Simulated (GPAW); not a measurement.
Consider AgI (Fm-3m).

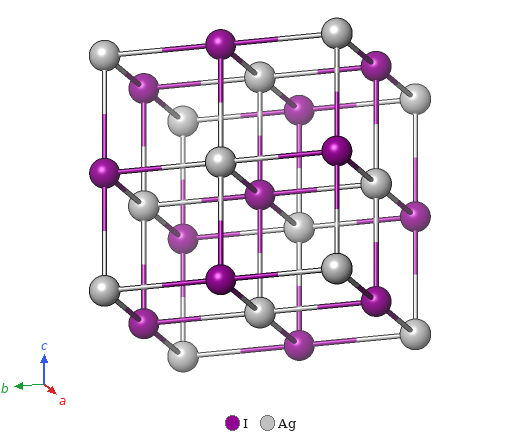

The structure (iodine purple, silver light grey). Some periodic images of atoms are drawn too.

```
I Ag
1.0
     0.00000    3.03350    3.03350
     3.03350    0.00000    3.03350
     3.03350    3.03350    0.00000
I Ag
1 1
Direct
  0.50000 0.50000 0.50000
  0.00000 0.00000 0.00000
```

Absorber: atom 1, with 6 Ag at 3.03 Å (octahedral, site symmetry m-3m). Method: GPAW, LDA, full core hole (charged cell), 12-atom cell with 7.4 Å between holes, 2×2×2 k points, dipole transitions, Gaussian full width 10.6 eV.

Predict the near-edge structure at the I K edge.

Main maxima up to 27 eV above the zero (height): 7.4 eV (1.09) and 24.2 eV (1.32). A K edge sees empty p states on the absorber. 

The I K spectrum (energy from the lowest empty level; intensity scaled to a mean of 1 over the first 20 eV):

```csv
E (eV),intensity
-2.0,0.30
-0.5,0.45
1.0,0.63
2.5,0.81
4.0,0.95
5.5,1.05
7.0,1.09
8.5,1.08
10.0,1.04
11.5,1.01
13.0,1.00
14.5,1.01
16.0,1.06
17.5,1.12
19.0,1.18
20.5,1.24
22.0,1.29
23.5,1.32
25.0,1.32
26.5,1.29
28.0,1.25
29.5,1.20
31.0,1.15
```

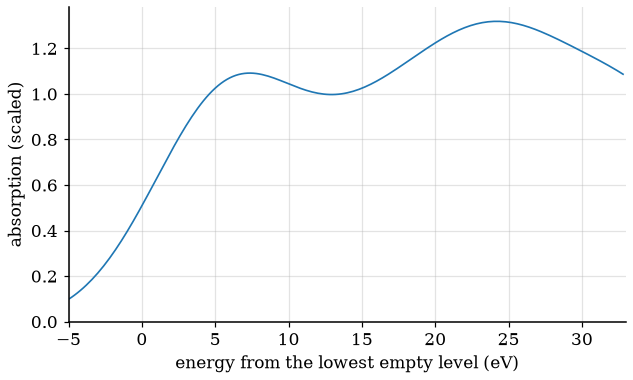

The I K edge.

The script folds with a Gaussian, whereas the core hole's own line is a Lorentzian, so the onset is too steep and the first peak too high. Lifetime broadening is put in by hand, and intensities beyond about 20 eV depend on it and on the partial waves. The structure is a published determination, not relaxed.

Wall times of the underlying runs (GPAW, LDA, AgI, cutoff 430 eV), all on 4 MPI ranks of Arm Neoverse V2, shared host:

| run | atoms | k-mesh | spectrum's k-mesh | empty bands | core hole | wall time |
| --- | --- | --- | --- | --- | --- | --- |
| SCF | 2 | 7×7×7 | – | – | – | 4.5 s |
| core-level spectrum | 12 | 2×2×2 | 2×2×2 | 202 | FCH | 2.3 min |

[Banner, clock and machine lines of the logs are left out without a mark of their own.]

[Logs are printed without paths, hosts, clocks, repeated set-up lines and the standing remarks that a program may print on its own settings, such as how far it seeks lower states.]

[Hosts, paths, dates, database ids (printed as entryN), source tags and the programs' standing remarks are cut or masked in the printed files.]

[Lists of maxima count a maximum above −3 eV only where it reaches 4 % of the highest in the window and stands out from its surroundings by 2 % of it (1.5 % where it reaches 55 %); shoulders and weaker maxima are passed over, and of the rest the first, up to two pre-edge ones and the few strongest are named.]
